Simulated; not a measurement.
**O_i (8-fold void) in Na2MoO4 (Fd-3m), charge 0**

Wanted: the geometry of O_i (8-fold void) at charge 0 in Na2MoO4 (Fd-3m), and the states that it brings. We take a cell of 56 host atoms with 1 O put in.

Main program and level: unnamed code; plane-wave PAW DFT, PBEsol and r2SCAN; relaxation and single points of a defect supercell.

In doubt: warnings of the run leave room for a lower electronic state, so energies may not be the lowest and differences between runs may mislead.

## (1) Set-up

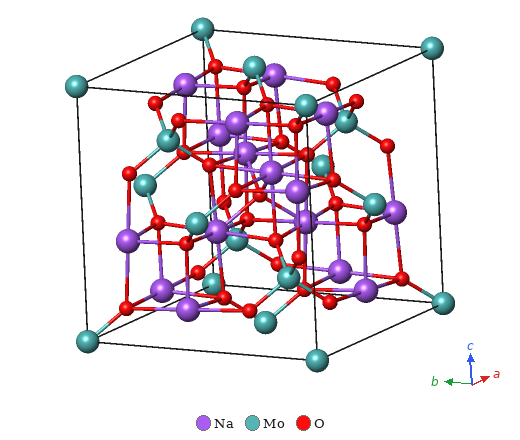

The starting structure, seen from a free direction (sodium purple, molybdenum teal, oxygen red). Bonds to atoms that aren't drawn are left out. Some periodic images of atoms are drawn too.

The cell holds 57 atoms: 16 Na, 8 Mo and 33 O. Cell: a = 9.086 Å, b = 9.086 Å, c = 9.086 Å, α = 90.0°, β = 90.0°, γ = 90.0°. It derives from Na2MoO4 (space group Fd-3m). Nearest the centre at fractional (0.000, 1.000, 0.000): O57 at 0.00 Å, Na1 at 1.97 Å, Na15 at 1.97 Å, Na6 at 1.97 Å, Na12 at 1.97 Å, O46 at 2.16 Å, O41 at 2.16 Å, O55 at 2.16 Å.

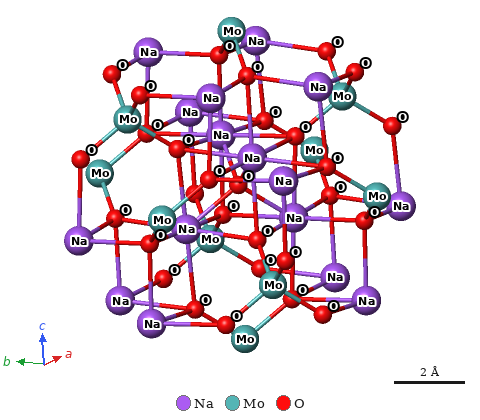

The atoms within 5 Å of the centre.

The host's dielectric constants go in as inputs: 2.94 for the electrons alone, 6.43 with the ions, from a response run on this crystal (DFPT, PBEsol) at that run's own cell.

The cell's shortest repeat is 9.1 Å.

## (2) Relaxing the atoms, PBEsol

Each atom starts 0.05 Å or so off its site in a random direction: a symmetric start keeps its symmetry, and would miss off-centre moves and Jahn–Teller distortions. Forces are taken at one point at (¼, ¼, ¼).

A first try with fixed occupations did not converge (80 cycles in all, 28 s). This run has a Fermi–Dirac width of 0.01 eV.

Contents of q0.relax_smeared/input.yaml:

```yaml
crystal:
  lattice:
    - [9.08573038, 0.0, 0.0]
    - [0.0, 9.08573038, 0.0]
    - [0.0, 0.0, 9.08573038]
  atoms:
    - { symbol: Na, position: [0.125, 0.125, 0.125] }
    - { symbol: Na, position: [0.125, 0.625, 0.625] }
    - { symbol: Na, position: [0.625, 0.125, 0.625] }
    - { symbol: Na, position: [0.625, 0.625, 0.125] }
    - { symbol: Na, position: [0.125, 0.375, 0.375] }
    - { symbol: Na, position: [0.125, 0.875, 0.875] }
    - { symbol: Na, position: [0.625, 0.375, 0.875] }
    - { symbol: Na, position: [0.625, 0.875, 0.375] }
    - { symbol: Na, position: [0.375, 0.375, 0.125] }
    - { symbol: Na, position: [0.375, 0.875, 0.625] }
    - { symbol: Na, position: [0.875, 0.375, 0.625] }
    - { symbol: Na, position: [0.875, 0.875, 0.125] }
    - { symbol: Na, position: [0.375, 0.125, 0.375] }
    - { symbol: Na, position: [0.375, 0.625, 0.875] }
    - { symbol: Na, position: [0.875, 0.125, 0.875] }
    - { symbol: Na, position: [0.875, 0.625, 0.375] }
    - { symbol: Mo, position: [0.0, 0.0, 0.5] }
    - { symbol: Mo, position: [0.0, 0.5, 0.0] }
    - { symbol: Mo, position: [0.5, 0.0, 0.0] }
    - { symbol: Mo, position: [0.5, 0.5, 0.5] }
    - { symbol: Mo, position: [0.25, 0.25, 0.75] }
    - { symbol: Mo, position: [0.25, 0.75, 0.25] }
    - { symbol: Mo, position: [0.75, 0.25, 0.25] }
    - { symbol: Mo, position: [0.75, 0.75, 0.75] }
    - { symbol: O, position: [0.36275759, 0.36275759, 0.86275759] }
    - { symbol: O, position: [0.36275759, 0.86275759, 0.36275759] }
    - { symbol: O, position: [0.86275759, 0.36275759, 0.36275759] }
    - { symbol: O, position: [0.86275759, 0.86275759, 0.86275759] }
    - { symbol: O, position: [0.38724241, 0.11275759, 0.11275759] }
    - { symbol: O, position: [0.38724241, 0.61275759, 0.61275759] }
    - { symbol: O, position: [0.88724241, 0.11275759, 0.61275759] }
    - { symbol: O, position: [0.88724241, 0.61275759, 0.11275759] }
    - { symbol: O, position: [0.11275759, 0.11275759, 0.38724241] }
    - { symbol: O, position: [0.11275759, 0.61275759, 0.88724241] }
    - { symbol: O, position: [0.61275759, 0.11275759, 0.88724241] }
    - { symbol: O, position: [0.61275759, 0.61275759, 0.38724241] }
    - { symbol: O, position: [0.11275759, 0.38724241, 0.11275759] }
    - { symbol: O, position: [0.11275759, 0.88724241, 0.61275759] }
    - { symbol: O, position: [0.61275759, 0.38724241, 0.61275759] }
    - { symbol: O, position: [0.61275759, 0.88724241, 0.11275759] }
    - { symbol: O, position: [0.13724241, 0.13724241, 0.86275759] }
    - { symbol: O, position: [0.13724241, 0.63724241, 0.36275759] }
    - { symbol: O, position: [0.63724241, 0.13724241, 0.36275759] }
    - { symbol: O, position: [0.63724241, 0.63724241, 0.86275759] }
    - { symbol: O, position: [0.13724241, 0.36275759, 0.63724241] }
    - { symbol: O, position: [0.13724241, 0.86275759, 0.13724241] }
    - { symbol: O, position: [0.63724241, 0.36275759, 0.13724241] }
    - { symbol: O, position: [0.63724241, 0.86275759, 0.63724241] }
    - { symbol: O, position: [0.38724241, 0.38724241, 0.38724241] }
    - { symbol: O, position: [0.38724241, 0.88724241, 0.88724241] }
    - { symbol: O, position: [0.88724241, 0.38724241, 0.88724241] }
    - { symbol: O, position: [0.88724241, 0.88724241, 0.38724241] }
    - { symbol: O, position: [0.36275759, 0.13724241, 0.63724241] }
    - { symbol: O, position: [0.36275759, 0.63724241, 0.13724241] }
    - { symbol: O, position: [0.86275759, 0.13724241, 0.13724241] }
    - { symbol: O, position: [0.86275759, 0.63724241, 0.63724241] }
    - { symbol: O, position: [0.0, 1.0, 0.0] }
  host:
    repeats: [1, 1, 1]
    atoms:
      - { symbol: Na, position: [0.125, 0.125, 0.125] }
      - { symbol: Na, position: [0.125, 0.625, 0.625] }
      # ... 54 more atoms of the perfect host
basis:
  ecutwfc: 420
  xc_grid: 2
hamiltonian:
  xc: pbesol
kpoints:
  mp_grid: { grid: [1, 1, 1], shift: [0.25, 0.25, 0.25] }
scf:
  occupations: { method: fermi_dirac, width: 0.01 }
  max_iter: 80
output:
  forces: true
  charged_corrections:
    epsilon: 2.94
    static_epsilon: 6.43
    defect_position: [0.0, 1.0, 0.0]
relax:
  f_tol: 0.02
  max_steps: 80
  random_displacement: { amplitude: 0.05, seed: 5437 }
checkpoint:
  write: "../q0.relax_smeared.run"
  compress: false
  write_wavefunctions: true
  write_every: 100000
```

Command:

```
dft run input.yaml --threads 4 --pin off --max-ram 7536MiB --backend cpu --events-out ev --progress --plain --runs-dir out
```

Numbers of over 12 decimals in the logs are rounded to 6 here.

The program printed:

```text
[... repeated set-up lines and file paths are left out, and long positions are rounded to six places ...]
Engine: dft, x86_64-unknown-linux-gnu
Pseudopotentials: kind: paw
Pseudopotential: Na, paw, valence charge 9, recommended cutoff 420 eV (normal), Na.paw
Pseudopotential: Mo, paw, valence charge 14, recommended cutoff 420 eV (normal), Mo.paw
Pseudopotential: O, paw, valence charge 6, recommended cutoff 420 eV (normal), O.paw
Functional definition: PBEsol
  exchange = pbesol_x
  correlation = pbesol_c
Crystal: 57 atoms, lattice volume = 750.032 Å³
Basis set: ecut = 420 eV, 14771 PW (Γ), exchange–correlation on 128×128×128 points (8 copies of the dense FFT grid, shifted against one another)
Bands: 284, of which v1, the nominal top of the filled ones, is band 227 counted from 1 (226 counted from 0)
Symmetry: 1 space group operations
k-points: 1
Non-local potential: Na, projectors of the file, l = 0: 3, l = 1: 2, l = 2: 1
Non-local potential: Mo, projectors of the file, l = 0: 3, l = 1: 2, l = 2: 2, l = 3: 1
Non-local potential: O, projectors of the file, l = 0: 2, l = 1: 2, l = 2: 1
PAW form: soft (Blöchl's): semilocal exchange-correlation on the pseudo side does not see the compensation charge
PAW frozen core: Na, regenerated for the run's functional, and the local potential with it (the file was generated under x = pbe(κ = 0.804, μ = 0.219515), c = pbe(β = 0.066725))
PAW frozen core: Mo, regenerated for the run's functional, and the local potential with it (the file was generated under x = pbe(κ = 0.804, μ = 0.219515), c = pbe(β = 0.066725))
PAW frozen core: O, regenerated for the run's functional, and the local potential with it (the file was generated under x = pbe(κ = 0.804, μ = 0.219515), c = pbe(β = 0.066725))
PAW one-centre angular grid: Na, 110 points (default); XC on 64 Gauss nodes
PAW one-centre angular grid: Mo, 590 points (default); XC on 64 Gauss nodes
PAW one-centre angular grid: O, 110 points (default); XC on 64 Gauss nodes
Initial density: superposition of atomic densities (neutral atoms: chi_scale 0, normalization atom), corrected by the library's trained network
Initial wavefunctions: pseudopotential atomic-orbital guess
Functional: x = pbesol(κ = 0.804, μ = 0.123457), c = pbesol(β = 0.046)
SCF iter   1: F=—  HF=-81327.376771 eV  |F-HF|=—  |Δ(HF+E_count)|=         —  Δρ=3.02e-2  dr2=5.08e0  ethr=1.77e-3  ⟨swp⟩=5.0  Hψ=935  notcnv=0  defer=40
preconditioner: auto → LDOS  [insulator: Δε(μ)=0.100 eV  Ē_g=15.556 eV  σ=0.010 eV  W_gap=0.99  n_scr=202 (ndim 8)  ℏωp=25.7 eV  f_vac=0.052  D(μ)=2.73/eV (n_scr^D=6)  ε∞_Penn≈3.7  β→1.0]
SCF iter   2: F=—  HF=-81331.221095 eV  |F-HF|=—  |Δ(HF+E_count)|=    3.84e0  Δρ=6.57e-2  dr2=2.37e1  ethr=1.12e-3  ⟨swp⟩=2.0  Hψ=511  notcnv=0  defer=52  recentre
SCF iter   3: F=—  HF=-81326.801222 eV  |F-HF|=—  |Δ(HF+E_count)|=    4.42e0  Δρ=3.06e-2  dr2=2.43e0  ethr=1.12e-3  ⟨swp⟩=2.0  Hψ=470  notcnv=0  defer=45
SCF iter   4: F=—  HF=-81326.698451 eV  |F-HF|=—  |Δ(HF+E_count)|=   1.03e-1  Δρ=2.85e-2  dr2=1.99e0  ethr=5.36e-4  ⟨swp⟩=2.0  Hψ=241  notcnv=0  defer=45
SCF iter   5: F=—  HF=-81326.689746 eV  |F-HF|=—  |Δ(HF+E_count)|=   8.70e-3  Δρ=2.20e-2  dr2=1.52e0  ethr=4.39e-4  ⟨swp⟩=1.0  Hψ=239  notcnv=0  defer=45
SCF iter   6: F=—  HF=-81326.596886 eV  |F-HF|=—  |Δ(HF+E_count)|=   9.29e-2  Δρ=8.62e-3  dr2=1.94e-1  ethr=3.35e-4  ⟨swp⟩=1.0  Hψ=239  notcnv=0  defer=45
SCF iter   7: F=—  HF=-81326.598875 eV  |F-HF|=—  |Δ(HF+E_count)|=   1.99e-3  Δρ=1.27e-2  dr2=3.72e-1  ethr=4.27e-5  ⟨swp⟩=1.0  Hψ=239  notcnv=0  defer=45
SCF iter   8: F=—  HF=-81326.591089 eV  |F-HF|=—  |Δ(HF+E_count)|=   7.79e-3  Δρ=9.14e-3  dr2=2.04e-1  ethr=4.27e-5  ⟨swp⟩=1.0  Hψ=239  notcnv=0  defer=45
SCF iter   9: F=—  HF=-81326.589759 eV  |F-HF|=—  |Δ(HF+E_count)|=   1.33e-3  Δρ=8.71e-3  dr2=1.83e-1  ethr=4.27e-5  ⟨swp⟩=1.0  Hψ=239  notcnv=0  defer=45
SCF iter  10: F=—  HF=-81326.586444 eV  |F-HF|=—  |Δ(HF+E_count)|=   3.32e-3  Δρ=5.17e-3  dr2=6.91e-2  ethr=4.03e-5  ⟨swp⟩=3.0  Hψ=329  notcnv=0  defer=44
SCF iter  11: F=—  HF=-81326.585369 eV  |F-HF|=—  |Δ(HF+E_count)|=   1.07e-3  Δρ=2.97e-3  dr2=2.06e-2  ethr=1.52e-5  ⟨swp⟩=1.0  Hψ=240  notcnv=0  defer=44
SCF iter  12: F=—  HF=-81326.585108 eV  |F-HF|=—  |Δ(HF+E_count)|=   2.61e-4  Δρ=2.11e-3  dr2=1.11e-2  ethr=4.54e-6  ⟨swp⟩=1.0  Hψ=240  notcnv=0  defer=44
SCF iter  13: F=—  HF=-81326.584958 eV  |F-HF|=—  |Δ(HF+E_count)|=   1.50e-4  Δρ=1.66e-3  dr2=6.84e-3  ethr=2.45e-6  ⟨swp⟩=1.0  Hψ=240  notcnv=0  defer=44
SCF iter  14: F=—  HF=-81326.592796 eV  |F-HF|=—  |Δ(HF+E_count)|=   7.84e-3  Δρ=6.95e-4  dr2=1.08e-3  ethr=1.51e-6  ⟨swp⟩=1.0  Hψ=240  notcnv=0  defer=44
SCF iter  15: F=—  HF=-81326.592768 eV  |F-HF|=—  |Δ(HF+E_count)|=   2.83e-5  Δρ=2.33e-4  dr2=1.63e-4  ethr=2.37e-7  ⟨swp⟩=1.0  Hψ=240  notcnv=0  defer=44
SCF iter  16: F=—  HF=-81326.592768 eV  |F-HF|=—  |Δ(HF+E_count)|=   2.38e-7  Δρ=5.61e-5  dr2=1.99e-5  ethr=3.59e-8  ⟨swp⟩=1.0  Hψ=240  notcnv=0  defer=44
SCF iter  17: F=—  HF=-81326.592773 eV  |F-HF|=—  |Δ(HF+E_count)|=   5.49e-6  Δρ=2.60e-4  dr2=1.51e-4  ethr=2.20e-9  ⟨swp⟩=4.0  Hψ=745  notcnv=0  recentre
SCF iter  18: F=—  HF=-81326.592771 eV  |F-HF|=—  |Δ(HF+E_count)|=   2.52e-6  Δρ=1.41e-4  dr2=4.79e-5  ethr=4.38e-9  ⟨swp⟩=2.0  Hψ=339  notcnv=0  defer=44
SCF iter  19: F=-81326.592770 eV  HF=-81326.592770 eV  |F-HF|=2.14e-7  |Δ(HF+E_count)|=   7.72e-7  Δρ=1.70e-5  dr2=1.04e-6  ethr=2.20e-9  ⟨swp⟩=2.0  Hψ=658  notcnv=0
SCF 1 converged in 19 iterations: F = -81326.592770 eV  dr2 = 1.04e-6
  greatest PAW one-centre occupation: 0.999 electrons in one spin orbital (limit 2), on the Na atom at site 11 (counted from 0), in its partial waves of l = 0
relax step   1: F+E_penalty+E_count = -81326.59276994 eV  Δ(F+E_penalty+E_count) = +0.000e0 eV  max|allowed force component| = 4.249e0 eV/Å  Δτ_max = 0.0000 Å  (19 SCF iters, dr2 threshold 1.00e-5 eV, accepted)
[... the SCF cycles and remarks between the steps are left out from here to the last step ...]
relax step   2: F+E_penalty+E_count = -81328.25226551 eV  Δ(F+E_penalty+E_count) = -1.659e0 eV  max|allowed force component| = 1.092e0 eV/Å  Δτ_max = 0.1285 Å  (54 SCF iters, dr2 threshold 1.00e-4 eV, accepted)
relax step   3: F+E_penalty+E_count = -81329.26861518 eV  Δ(F+E_penalty+E_count) = -1.016e0 eV  max|allowed force component| = 2.090e0 eV/Å  Δτ_max = 0.2000 Å  (9 SCF iters, dr2 threshold 7.45e-5 eV, accepted)
relax step   4: F+E_penalty+E_count = -81330.17644851 eV  Δ(F+E_penalty+E_count) = -9.078e-1 eV  max|allowed force component| = 2.440e0 eV/Å  Δτ_max = 0.1848 Å  (8 SCF iters, dr2 threshold 1.00e-4 eV, accepted)
relax step   5: F+E_penalty+E_count = -81331.02274398 eV  Δ(F+E_penalty+E_count) = -8.463e-1 eV  max|allowed force component| = 8.527e-1 eV/Å  Δτ_max = 0.1949 Å  (7 SCF iters, dr2 threshold 1.00e-4 eV, accepted)
relax step   6: F+E_penalty+E_count = -81331.23092978 eV  Δ(F+E_penalty+E_count) = -2.082e-1 eV  max|allowed force component| = 1.821e0 eV/Å  Δτ_max = 0.1890 Å  (8 SCF iters, dr2 threshold 8.88e-5 eV, accepted)
relax step   7: F+E_penalty+E_count = -81331.49156648 eV  Δ(F+E_penalty+E_count) = -2.606e-1 eV  max|allowed force component| = 4.577e-1 eV/Å  Δτ_max = 0.1716 Å  (7 SCF iters, dr2 threshold 1.00e-4 eV, accepted)
relax step   8: F+E_penalty+E_count = -81331.62482674 eV  Δ(F+E_penalty+E_count) = -1.333e-1 eV  max|allowed force component| = 2.931e-1 eV/Å  Δτ_max = 0.2000 Å  (8 SCF iters, dr2 threshold 1.32e-5 eV, accepted)
relax step   9: F+E_penalty+E_count = -81331.63632548 eV  Δ(F+E_penalty+E_count) = -1.150e-2 eV  max|allowed force component| = 5.460e-1 eV/Å  Δτ_max = 0.1624 Å  (8 SCF iters, dr2 threshold 5.43e-6 eV, accepted)
relax step  10: F+E_penalty+E_count = -81331.66012022 eV  Δ(F+E_penalty+E_count) = -2.379e-2 eV  max|allowed force component| = 4.452e-2 eV/Å  Δτ_max = 0.0650 Å  (6 SCF iters, dr2 threshold 1.00e-4 eV, accepted)
relax step  11: F+E_penalty+E_count = -81331.66013502 eV  Δ(F+E_penalty+E_count) = -1.480e-5 eV  max|allowed force component| = 4.224e-2 eV/Å  Δτ_max = 0.0000 Å  (6 SCF iters, accepted)
relax step  12: F+E_penalty+E_count = -81331.66169825 eV  Δ(F+E_penalty+E_count) = -1.563e-3 eV  max|allowed force component| = 2.313e-2 eV/Å  Δτ_max = 0.0418 Å  (8 SCF iters, accepted)
SCF iter   1: F=—  HF=-81331.658314 eV  |F-HF|=—  |Δ(HF+E_count)|=         —  Δρ=9.74e-4  dr2=1.91e-3  ethr=4.22e-6  ⟨swp⟩=6.0  Hψ=787  notcnv=0  defer=43
SCF iter   2: F=—  HF=-81331.658051 eV  |F-HF|=—  |Δ(HF+E_count)|=   2.63e-4  Δρ=5.00e-4  dr2=5.18e-4  ethr=4.22e-7  ⟨swp⟩=2.0  Hψ=506  notcnv=0  defer=43
SCF iter   3: F=—  HF=-81331.658009 eV  |F-HF|=—  |Δ(HF+E_count)|=   4.19e-5  Δρ=2.37e-4  dr2=3.59e-4  ethr=1.14e-7  ⟨swp⟩=3.0  Hψ=421  notcnv=0  defer=43
SCF iter   4: F=—  HF=-81331.657938 eV  |F-HF|=—  |Δ(HF+E_count)|=   7.06e-5  Δρ=4.14e-5  dr2=9.73e-6  ethr=7.91e-8  ⟨swp⟩=2.0  Hψ=420  notcnv=0  defer=43
SCF iter   5: F=—  HF=-81331.661827 eV  |F-HF|=—  |Δ(HF+E_count)|=   3.89e-3  Δρ=2.70e-5  dr2=3.27e-6  ethr=2.14e-9  ⟨swp⟩=3.0  Hψ=461  notcnv=0  defer=43
SCF iter   6: F=—  HF=-81331.661829 eV  |F-HF|=—  |Δ(HF+E_count)|=   1.91e-6  Δρ=1.15e-5  dr2=7.80e-7  ethr=7.19e-10  ⟨swp⟩=2.0  Hψ=420  notcnv=0  defer=43
SCF iter   7: F=—  HF=-81331.661829 eV  |F-HF|=—  |Δ(HF+E_count)|=   2.76e-7  Δρ=6.89e-6  dr2=3.98e-7  ethr=1.72e-10  ⟨swp⟩=2.0  Hψ=420  notcnv=0  defer=43
SCF iter   8: F=-81331.661829 eV  HF=-81331.661829 eV  |F-HF|=1.25e-9  |Δ(HF+E_count)|=   4.29e-8  Δρ=1.68e-6  dr2=2.03e-8  ethr=2.20e-11  ⟨swp⟩=2.0  Hψ=879  notcnv=0
SCF 13 converged in 8 iterations: F = -81331.661829 eV  dr2 = 2.03e-8
relax step  13: F+E_penalty+E_count = -81331.66182886 eV  Δ(F+E_penalty+E_count) = -1.306e-4 eV  max|allowed force component| = 7.788e-3 eV/Å  Δτ_max = 0.0177 Å  (8 SCF iters, accepted)
NSCF: frozen V_eff on 1 k-points
the band table was solved once a step of the walk had ended and its energy, with any forces and stress, was formed, with the checks that follow a solve (1057 applications of the Hamiltonian). They found nothing against the state; [...]
SCF converged after 8 iterations
Free energy (F): -81331.661829 eV
Harris-Foulkes:  -81331.661829 eV  (|F-HF|=1.25e-9)
Internal energy: -81331.661829 eV  (E = F + TS)
E sigma→0 (E₀):  -81331.661829 eV
Fermi energy:    7.056709 eV
--- Per-component energies (eV) ---
  E_band       = -5527.137986
  E_kinetic    = 11204.077138
  E_local      = -41975.449662  (includes V_loc(G=0)·N_el)
  E_nonlocal   = 4594.076720
  E_hartree    = 14641.968490
  E_xc         = -4464.552464
  E_vxc        = -5687.933393  (∫ρ·V_xc dr)
  E_paw        = -34220.584439  (= ΣΔE_a)
  E_vpaw       = -2945.932458  (= ΣTr[D̂ρ^β])
  E_aug_tail   = 0.081973  (compensation charges beyond the density's cutoff)
  E_ewald      = -31114.993581
  E_core_change = 3.713996  (= ΣΔE_core)
  E_smearing   = -0.000000  (= −TS)
  E_closure    = 0.000000  (closes the sum)
  Σ components = -81331.661829   (vs F -81331.661829, Δ=0.00e0)
--- Forces (eV/Å), atoms counted from 1 ---
  atom   1  Na    -0.00022596    -0.00035029     0.00079976
  atom   2  Na    -0.00037931    -0.00035776     0.00008315
  [... 3 atoms left out ...]
  atom   6  Na    -0.00020906    -0.00018439     0.00098441
  [... 5 atoms left out ...]
  atom  12  Na    -0.00003064    -0.00023050     0.00043765
  [... 2 atoms left out ...]
  atom  15  Na    -0.00098249     0.00090363    -0.00115026
  [... 12 atoms left out ...]
  atom  28  O     -0.00074569     0.00031851     0.00030958
  [... 8 atoms left out ...]
  atom  37  O      0.00017418    -0.00195040    -0.00051929
  [... 3 atoms left out ...]
  atom  41  O     -0.00119634     0.00031912     0.00074117
  [... 4 atoms left out ...]
  atom  46  O      0.00778984    -0.00682268     0.00585615
  [... 8 atoms left out ...]
  atom  55  O     -0.00082435     0.00085070     0.00097146
  [... 1 atom left out ...]
  atom  57  O     -0.00431457     0.00500323    -0.00490045
  max |Σ_I F_I| component: 1.64e-4 eV/Å
--- Band table (eV) ---
  k-point 0: bands = ["-56.1472", "-55.9389", "-55.9374", "-55.9366", [... 276 left out ...] "14.3919", "14.4269", "14.7186", "14.7753"]
--- Relaxed structure (13 steps of the walk, 13 accepted, 0 SCFs on fresh bases) ---
  F+E_penalty+E_count = -81331.66182886 eV   max|allowed force component| = 7.788e-3 eV/Å
  atoms:
    - { symbol: Na, position: [0.114438, 0.157769, 0.114150] }
    - { symbol: Na, position: [0.125571, 0.623893, 0.628816] }
    [... 3 atoms left out ...]
    - { symbol: Na, position: [0.114272, 0.885934, 0.842820] }
    [... 5 atoms left out ...]
    - { symbol: Na, position: [0.843455, 0.886056, 0.113884] }
    [... 2 atoms left out ...]
    - { symbol: Na, position: [0.871216, 0.128855, 0.870973] }
    [... 12 atoms left out ...]
    - { symbol: O, position: [0.852542, 0.870008, 0.852190] }
    [... 8 atoms left out ...]
    - { symbol: O, position: [0.114149, 0.405726, 0.113990] }
    [... 3 atoms left out ...]
    - { symbol: O, position: [0.129967, 0.147497, 0.852460] }
    [... 4 atoms left out ...]
    - { symbol: O, position: [0.155743, 0.840172, 0.157352] }
    [... 8 atoms left out ...]
    - { symbol: O, position: [0.852670, 0.147642, 0.129690] }
    [... 1 atom left out ...]
    - { symbol: O, position: [0.074195, 0.927663, 0.073325] }
```

Wall time 2.3 min (4 threads of Intel Xeon 6975P-C (Granite Rapids), shared host); peak memory 1.7 GiB; 8.2 min of CPU time.

[end of part 1 of 2]

[Logs are printed without paths, hosts, clocks, repeated set-up lines and the standing remarks that a program may print on its own settings, such as how far it seeks lower states.]

[Hosts, paths, dates, database ids (printed as entryN), source tags and the programs' standing remarks are cut or masked in the printed files.]

[A defect's name tells the site on which it was built; relaxed atoms can leave that site.]

[For some hosts the program warned that the k-mesh of the response run may be too coarse for force constants and the static dielectric constant; such warnings are not shown here.]
